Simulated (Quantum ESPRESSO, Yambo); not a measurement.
# CsI (Pm-3m): G0W0 with Yambo, start to end, part 2 of 2

Aim: the G0W0 gap of CsI (Pm-3m) on PBE, step by step.

Quantum ESPRESSO 7.5 and Yambo 5.3.0; PBE and many-body steps on it, plane waves. Known limits of the many-body steps: not at the basis limit; no spin-orbit coupling.

So far. Step 3 (Bands along the symmetry lines): The gap is 3.887 eV, as in the run before at this level. Step 4 (Empty states on the mesh, 4×4×4 mesh, 157 bands): On this mesh the gap is 3.887 eV.

### 5. Conversion and set-up

This step: Yambo 5.3.0; conversion and set-up on PBE, plane waves, norm-conserving pseudopotentials.

The states are converted to the many-body program's format and the q mesh is built.

On the command line:

```console
$ (cd o/x.save; p2y > p2y.log; mv SAVE ../..); yambo > setup.log
```

Log:

```text
 Yambo, version 5.3.0

 [02] CORE Variables Setup
 =========================

  [02.01] Unit cells
  ==================

  Cell kind             :  CUB
  Atoms in the cell     :  Cs  I
  number of Cs atoms    :  1
  number of I  atoms    :  1

  List of atomic masses
  Mass of Cs    :  132.9100
  Mass of I     :  126.9000

  List of atomic coordinates    : [cc]
  Cs1       :  0.000000  0.000000  0.000000  order 1
  I1       :  4.314906  4.314906  4.314906  order 2

  Alat factors          :  8.629812  8.629812  8.629812 [a.u.]
  Direct lattice volume :  642.6937 [a.u.]
  Direct lattice vectors:  A[ 1 ]  A[ 2 ]  A[ 3 ]
   A[ 1 ]:  1.000000  0.000000  0.000000  [iru]
   8.629812  0.000000  0.000000  [cc]
   A[ 2 ]:  0.000000  1.000000  0.000000  [iru]
   0.000000  8.629812  0.000000  [cc]
   A[ 3 ]:  0.000000  0.000000  1.000000  [iru]
   0.000000  0.000000  8.629812  [cc]

  Recip. lattice volume :  0.385954 [a.u.]
  Recip. lattice vectors:  B[ 1 ]  B[ 2 ]  B[ 3 ]
   B[ 1 ]:  1.000000  0.000000  0.000000  [iku]
   0.728079  0.000000  0.000000  [cc]
   B[ 2 ]:  0.000000  1.000000  0.000000  [iku]
   0.000000  0.728079  0.000000  [cc]
   B[ 3 ]:  0.000000  0.000000  1.000000  [iku]
   0.000000  0.000000  0.728079  [cc]

  [02.02] Symmetries
  ==================

  Inversion symmetry    : yes
  Spatial inversion     : yes
  Inversion index       :  25
  K-space Time-reversal : no
  Magnetic symmetries   : no
  Group table correct   : yes
  Symmetries units      :  [cc]

   [S  1]:  1.000000  0.000000  0.000000  0.000000  1.000000  0.000000  0.000000  0.000000  1.000000
   [S  2]: -1.000000  0.000000  0.000000  0.000000 -1.000000  0.000000  0.000000  0.000000  1.000000
   [S  3]: -1.000000  0.000000  0.000000  0.000000  1.000000  0.000000  0.000000  0.000000 -1.000000
[...]
[... 36 further rows ...]
   [S 47]:  0.000000  1.000000  0.000000  0.000000  0.000000 -1.000000  1.000000  0.000000  0.000000
   [S 48]:  0.000000 -1.000000  0.000000  0.000000  0.000000  1.000000  1.000000  0.000000  0.000000

  [02.03] Reciprocal space
  ========================

  nG shells         :   480
  nG charge         :   57555
  nG WFs            :   8816
  nC WFs            :   7224
  G-vecs. in first 48 shells:  [ Number ]
     1    7   19   27   33   57   81   93  123
    147   171   179   203   251   257   305   341   365
    389   437   461   485   515   587   619   691   739
[...]
1575  1647  1743
  ...
  Shell energy in first 48 shells:  [ mHa ]
[...]
8481.59      8746.63      9011.68      9276.73      9541.78      9806.83      10071.9      10602.0      10867.0
    11132.1      11397.1      11662.2      11927.2      12192.3      12722.4      12987.4      13252.5      13517.5
    13782.6      14047.6      14312.7
  ...

  [02.04] K-grid lattice
  ======================

  Compatible Grid is   : 3D
[...]
BZ  K-points                                      :   64

  K/Q-points units:
  rlu = crystal or reduced units; cc = cartesian coordinates; iku = interal k-units

  K [ 1]         [rlu]:  0.000000  0.000000  0.000000
         WF components:   7123
  K [ 2]         [rlu]:  0.000000  0.000000  0.250000
         WF components:   7156
  K [ 3]         [rlu]:  0.000000  0.000000 -0.500000
         WF components:   7224
[...]
K [ 8]         [rlu]:  0.250000  0.250000 -0.500000
[...]
K [ 9]         [rlu]:  0.250000 -0.500000 -0.500000
         WF components:   7180
  K [10]         [rlu]: -0.500000 -0.500000 -0.500000
         WF components:   7208

  [02.05] Energies & Occupations
  ==============================

  [X] === General ===
  [X] Electronic Temperature                        :  0.000000  0.000000 [eV K]
  [X] Bosonic    Temperature                        :  0.000000  0.000000 [eV K]
  [X] Finite Temperature mode                       : no
  [X] El. density                                   :  0.35700E+24 [cm-3]
  [X] Fermi Level                                   :  4.500338 [eV]

  [X] === Gaps and Widths ===
  [X] Conduction Band Min                           :  3.887360 [eV]
  [X] Valence Band Max                              :  0.000000 [eV]
  [X] Filled Bands                                  :  17
  [X] Empty Bands                                   :   18  157
  [X] Direct Gap                                    :  3.972814 [eV]
  [X] Direct Gap localized at k                     :  1
  [X] Indirect Gap                                  :  3.887360 [eV]
  [X] Indirect Gap between kpts                     :   6   1
  [X] Last valence band width                       :  1.295029 [eV]
  [X] 1st conduction band width                     :  3.311567 [eV]

  E @ K [ 1]:  [eV]
  -173.5731 -120.4303 -120.4303 -120.4303  -42.8164  -42.8164  -42.8164  -42.8027
  -42.80275 -20.37925 -10.66662  -7.07644  -7.07644  -7.07644  -0.08545  -0.08545
   -0.08545   3.88736   4.20800   4.20800   7.79727   7.79727   7.79727  10.27317
[...]
occ @ K [ 1]
[...]
E @ K [ 2]:  [eV]
[...]
occ @ K [ 2]
[...]
E @ K [ 3]:  [eV]
[...]
occ @ K [ 3]
[...]
E @ K [ 8]:  [eV]
[...]
occ @ K [ 8]
[...]
E @ K [ 9]:  [eV]
[...]
occ @ K [ 9]
[...]
E @ K [10]:  [eV]
[...]
occ @ K [10]
[...]
0.000000  0.000000  0.000000  0.000000  0.000000  0.000000  0.000000  0.000000
   0.000000  0.000000  0.000000  0.000000  0.000000  0.000000  0.000000  0.000000

 [03] Transferred momenta grid and indexing
 ==========================================

 IBZ Q-points                                      :  10
 BZ  Q-points                                      :   64

 K/Q-points units:
 rlu = crystal or reduced units; cc = cartesian coordinates; iku = interal k-units

 Q [ 1]         [rlu]:  0.000000  0.000000  0.000000
 Q [ 2]         [rlu]:  0.000000  0.000000  0.250000
 Q [ 3]         [rlu]:  0.000000  0.000000 -0.500000
[...]
Q [ 8]         [rlu]:  0.250000  0.250000 -0.500000
 Q [ 9]         [rlu]:  0.250000 -0.500000 -0.500000
 Q [10]         [rlu]: -0.500000 -0.500000 -0.500000

  [03.01] X indexes
  =================

   [03.01.01] Sigma indexes
   ========================

 [06] Game Over & Game summary
```

### 6. Screening and self-energy, 4×4×4 mesh, 157 bands, screening to 149.7 eV

Now the one-shot GW correction: screening in the RPA, then the self-energy of the levels asked for.

This step: G0W0 on PBE, plane waves, norm-conserving pseudopotentials.

gw1.in

```
HF_and_locXC
gw0
dyson
ppa
em1d
rim_cut
RandQpts= 1000000
RandGvec= 1 RL
EXXRLvcs= 76 Ry
VXCRLvcs= 304 Ry
Chimod= "HARTREE"
% BndsRnXp
 1 | 157 |
%
NGsBlkXp= 11 Ry
% LongDrXp
 1 | 1 | 1 |
%
% GbndRnge
 1 | 157 |
%
DysSolver= "n"
ExtendOut
PPAPntXp= 27.21138 eV
% QPkrange
 6 | 6 | 16 | 19 |
 1 | 1 | 16 | 19 |
%
```

On the command line:

```console
$ OMP_NUM_THREADS=1 mpirun -n 4 yambo -F gw1.in -J gw1 -C gw1 > gw1.log
```

Log:

```text
 Yambo, version 5.3.0

 [02] CORE Variables Setup
 =========================

  [... cell, symmetries and grids as in the set-up ...]

  [02.05] Energies & Occupations
  ==============================

  [X] === General ===
  [X] Electronic Temperature                        :  0.000000  0.000000 [eV K]
  [X] Bosonic    Temperature                        :  0.000000  0.000000 [eV K]
  [X] Finite Temperature mode                       : no
  [X] El. density                                   :  0.35700E+24 [cm-3]
  [X] Fermi Level                                   :  4.500338 [eV]

  [X] === Gaps and Widths ===
  [X] Conduction Band Min                           :  3.887360 [eV]
  [X] Valence Band Max                              :  0.000000 [eV]
  [X] Filled Bands                                  :  17
  [X] Empty Bands                                   :   18  157
  [X] Direct Gap                                    :  3.972814 [eV]
  [X] Direct Gap localized at k                     :  1
  [X] Indirect Gap                                  :  3.887360 [eV]
  [X] Indirect Gap between kpts                     :   6   1
  [X] Last valence band width                       :  1.295029 [eV]
  [X] 1st conduction band width                     :  3.311567 [eV]

 [03] Transferred momenta grid and indexing
 ==========================================

 IBZ Q-points                                      :  10
 BZ  Q-points                                      :   64

 K/Q-points units:
 rlu = crystal or reduced units; cc = cartesian coordinates; iku = interal k-units

 Q [ 1]         [rlu]:  0.000000  0.000000  0.000000
 Q [ 2]         [rlu]:  0.000000  0.000000  0.250000
 Q [ 3]         [rlu]:  0.000000  0.000000 -0.500000
 Q [ 4]         [rlu]:  0.000000  0.250000  0.250000
 Q [ 5]         [rlu]:  0.000000  0.250000 -0.500000
 Q [ 6]         [rlu]:  0.000000 -0.500000 -0.500000
 Q [ 7]         [rlu]:  0.250000  0.250000  0.250000
 Q [ 8]         [rlu]:  0.250000  0.250000 -0.500000
 Q [ 9]         [rlu]:  0.250000 -0.500000 -0.500000
 Q [10]         [rlu]: -0.500000 -0.500000 -0.500000

 [04] Coloumb potential Random Integration (RIM)
 ===============================================

  [04.01] RIM initialization
  ==========================

  * Diagonal components only detected *

  8 x (sBL volume)        :  0.048244 [a.u.]
  sBZ random points       :  1000000
  Points outside the sBZ  :   7992674
  RL volume               :  0.385954 [a.u.]
  Integrated volume       :  0.386308 [a.u.]

  [04.02] RIM integrals
  =====================

  Gamma point sphere radius             :  0.066034 [a.u.]
  Points outside the sphere             :   799758
  [Int_sBZ(q=0) 1/q^2]*(Vol_sBZ)^(-1/3) =:  7.677921
                                 should be <:  7.795600

  Summary of Coulomb integrals for non-metallic bands |Q|[au] RIM/Bare

  Q [1] 0.100000E-4 0.984904 * Q [2] 0.182020 1.050352
  Q [4] 0.257415 1.048056 * Q [7] 0.315267 1.034451
  Q [3] 0.364040 1.019613 * Q [5] 0.407009 1.017752
  Q [8] 0.445856 1.015471 * Q [6] 0.514830 1.012155
  Q [9] 0.546059 1.010963 * Q [10] 0.630535 1.008585

 [05] Dipoles
 ============

  [05.01] Setup: observables and procedures
  =========================================

  [WARNING] [x,Vnl] slows the Dipoles computation. To neglect it rename the ns.kb_pp file

 [06] Dynamic Dielectric Matrix (PPA)
 ====================================

 [WR./gw1//ndb.pp]---------------------------------------------------------------
  Brillouin Zone Q/K grids (IBZ/BZ)                :   10   64   10   64
  RL vectors                                       :   8829 [WF]
  Coulomb cutoff potential                         : none
  Electronic Temperature                           :  0.000000 [K]
  Bosonic    Temperature                           :  0.000000 [K]
  PPA    diel. fun.  energies                      : Perdew, Burke & Ernzerhof(X)+Perdew, Burke & Ernzerhof(C)
  wavefunctions                                    : Perdew, Burke & Ernzerhof(X)+Perdew, Burke & Ernzerhof(C)
  Global Gauge                                     : length
  X matrix size                                    :   437
  X band range                                     :    1  157
  X e/h energy range                               : -1.000000 -1.000000 [eV]
  X Time ordering                                  : R
  X Hxc Kernel                                     : HARTREE
  X Drude frequency                                :  0.000000  0.000000
  X poles                                          :  100.0000 [o/o]
  RL vectors in the sum                            :   8829
  [r,Vnl] included                                 : yes
  Field direction                                  :  0.577350E-5  0.577350E-5  0.577350E-5
  BZ energy Double Grid                            : no
  BZ energy DbGd points                            : 0
  BZ Q point size factor                           : -1.000000
  X Optical Averaged directions                    : none

 [07] Local Exchange-Correlation + Non-Local Fock
 ================================================

 [VXC] Plane waves :   57555
 [EXS] Plane waves :   7153

 QP @ state[ 1 ] K range:  1  1
 QP @ state[ 1 ] b range:  16  19
 QP @ state[ 2 ] K range:   6   6
 QP @ state[ 2 ] b range:  16  19

 [xc] Functional : Perdew, Burke & Ernzerhof(X)+Perdew, Burke & Ernzerhof(C)
 [xc] LIBXC used to calculate xc functional
  PP Number of Atomic Species                      :  2
  NLCC RL compoments                               :   57555
  PP Number of Atomic Species                      :  2
  NLCC RL compoments                               :   57555

 [xc] E_xc :  -25.08192 [Ha]
      E_xc :  -50.16385 [Ry]

  Local XC kind (lXC) : Perdew, Burke & Ernzerhof(X)+Perdew, Burke & Ernzerhof(C)
  Non-Local XC kind (nlXC) : Hartree-Fock

  Corrections @ K [1] :  [eV]
 <16|nlXC|16> = -16.09346  0.48696E-17 <16|lXC|16> = -13.12568 -0.94408E-16
 <17|nlXC|17> = -16.09339 -0.65536E-17 <17|lXC|17> = -13.12568  0.13041E-23
 <18|nlXC|18> = -3.927438 -0.13965E-17 <18|lXC|18> = -7.598695  0.94408E-16
 <19|nlXC|19> = -3.361523  0.13098E-19 <19|lXC|19> = -7.045202  0.65147E-32

  Corrections @ K [6] :  [eV]
 <16|nlXC|16> = -15.58553 -0.77468E-17 <16|lXC|16> = -12.30861  0.10873E-22
 <17|nlXC|17> = -16.17147  0.44256E-17 <17|lXC|17> = -13.22670  0.18882E-15
 <18|nlXC|18> = -3.298994 -0.13100E-17 <18|lXC|18> = -6.996226  0.15361E-21
 <19|nlXC|19> = -4.113268  0.57448E-18 <19|lXC|19> = -7.987631  0.47204E-16

 [08] Dyson equation: Newton solver
 ==================================

  [08.01] G0W0 (W PPA)
  ====================

  [  GW  ] Bands range     :    1  157
  [GW/PPA] G damping       :  0.100000 [eV]

  QP @ state[ 1 ] K range:  1  1
  QP @ state[ 1 ] b range:  16  19
  QP @ state[ 2 ] K range:   6   6
  QP @ state[ 2 ] b range:  16  19

   Sc/G bands                                       :    1  157
   Sc/G damping                                     :  0.100000 ev
   Sc bands terminator                              : no
   Sx RL components                                 :   7153

   QP @ state[ 1 ] K range                          :  1  1
   QP @ state[ 1 ] b range                          :  16  19
   QP @ state[ 2 ] K range                          :   6   6
   QP @ state[ 2 ] b range                          :  16  19
   GF energies kind                                 : Perdew, Burke & Ernzerhof(X)+Perdew, Burke & Ernzerhof(C)
   GF WF`s kind                                     : Perdew, Burke & Ernzerhof(X)+Perdew, Burke & Ernzerhof(C)
   Xs energies kind                                 : Perdew, Burke & Ernzerhof(X)+Perdew, Burke & Ernzerhof(C)
   Xs WF`s kind                                     : Perdew, Burke & Ernzerhof(X)+Perdew, Burke & Ernzerhof(C)

 [11] Game Over & Game summary
```

Numbers from this step:

| Item | Value |
| --- | --- |
| G0W0 gap on the points computed | 5.649 eV |
| starting gap on the mesh | 3.887 eV |
| k of the valence top | 0, -0.5, -0.5 |
| k of the conduction bottom | 0, 0, 0 |
| least direct G0W0 gap on the computed points | 5.750 eV |
| Z at the valence top | 0.8181 |
| Z at the conduction bottom | 0.8561 |

The gap on the mesh goes from 3.89 eV to 5.65 eV, a correction of +1.76 eV.

Limits: finite bands, cutoff and mesh; no spin-orbit coupling. v1 is the top filled band, c1 the lowest empty one. The levels before and after the correction (eV, zero at the valence-band top of each column):

```csv
,conduction bottom,valence top
Kohn-Sham,3.89,0.00
G0W0,5.65,0.00
```

```csv
,level,energy (eV)
Kohn-Sham,Γ v2-v1,-0.085
Kohn-Sham,Γ c1,3.887
Kohn-Sham,Γ c2,4.208
Kohn-Sham,(0 -0.5 -0.5) v2,-0.852
Kohn-Sham,(0 -0.5 -0.5) v1,0.000
Kohn-Sham,(0 -0.5 -0.5) c1,4.270
Kohn-Sham,(0 -0.5 -0.5) c2,4.944
G0W0,Γ v2-v1,-0.101
G0W0,Γ c1,5.649
G0W0,Γ c2,6.036
G0W0,(0 -0.5 -0.5) v2,-1.004
G0W0,(0 -0.5 -0.5) v1,0.000
G0W0,(0 -0.5 -0.5) c1,6.074
G0W0,(0 -0.5 -0.5) c2,6.879
```

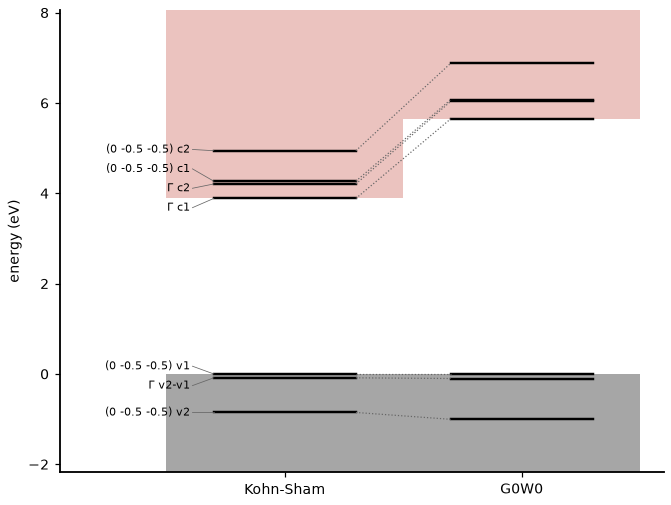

Levels before and after the correction. Shaded: valence and conduction bands.

### 7. Where the time went

Times are wall times on the hardware named with each run, good to a factor of about two.

```csv
step,time,memory (GiB)
ground state,7.7 s,0.33
bands along the symmetry lines,10 s,0.3
empty states on the mesh,37 s,0.6
```

### 8. What came out

```
PBE gap              : 3.89 eV, indirect
G0W0 gap on the mesh : 5.65 eV
GW settings          : 4×4×4 mesh, 157 bands, screening to 149.7 eV, Godby-Needs plasmon pole
known limits         : not at the basis limit; no spin-orbit coupling
```

**Reading.** G0W0 moves the gap on the mesh from 3.89 eV to 5.65 eV (+1.76 eV), with Z of 0.82 and 0.86 at the edges. Only 2 of the mesh's irreducible points were corrected, so a valley elsewhere could overtake. The dearest step here is «screening and self-energy». Bands and cutoff are finite, so the gap is not at the basis limit. The miss can reach some tenths of an eV and take either sign; the mesh is an error of its own. In the G0W0 run levels were corrected at 2 k points alone, so a gap called «on the mesh» is the least over those, and an edge elsewhere would be missed. The many-body steps are scalar-relativistic: spin-orbit coupling is not in them.

[Paths, hosts, dates, memory and timing lines, banners, echoed tables and standing remarks are left out of the program output.]

[Logs are printed without paths, hosts, clocks, repeated set-up lines and the standing remarks that a program may print on its own settings, such as how far it seeks lower states.]

[Runs of the session that timed out or met a known fault of the program may be left out.]

[Hosts, paths, dates, database ids (printed as entryN), source tags and the programs' standing remarks are cut or masked in the printed files.]
